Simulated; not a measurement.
# The crystal structure of Os

Os, cubic, space group Fm3̄m (No. 225); a = 3.821 Å. Cell and atoms were relaxed with PBEsol.

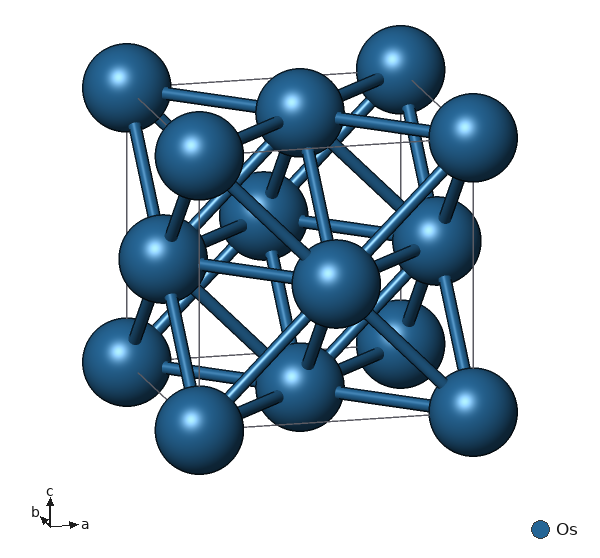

An atom on a face belongs half to this cell, one on an edge a quarter and one at a corner an eighth, since the neighbouring cells share it. That gives:

| element | place | drawn | share of each | atoms |
| --- | --- | --- | --- | --- |
| Os | at a corner | 8 | 1/8 | 1 |
| Os | on a face | 6 | 1/2 | 3 |

So the cell holds 4 Os.

Its volume is 55.77 Å³ and the atoms in it weigh 760.92 u, so the density is 760.92 × 1.6605 / 55.77 = 22.66 g/cm³.

Os normally takes another structure (P6₃/mmc).

The underlying crystal structure is not the ambient form of Os, or its cell was measured under non-ambient conditions.

Cost of the run (cell relaxation, PBEsol, Os, 1 atom, k-mesh 20×20×20, cutoff 420 eV): 2.8 s of wall time on 4 threads of Intel Xeon at 2.80GHz (Skylake/Cascade Lake), shared host.
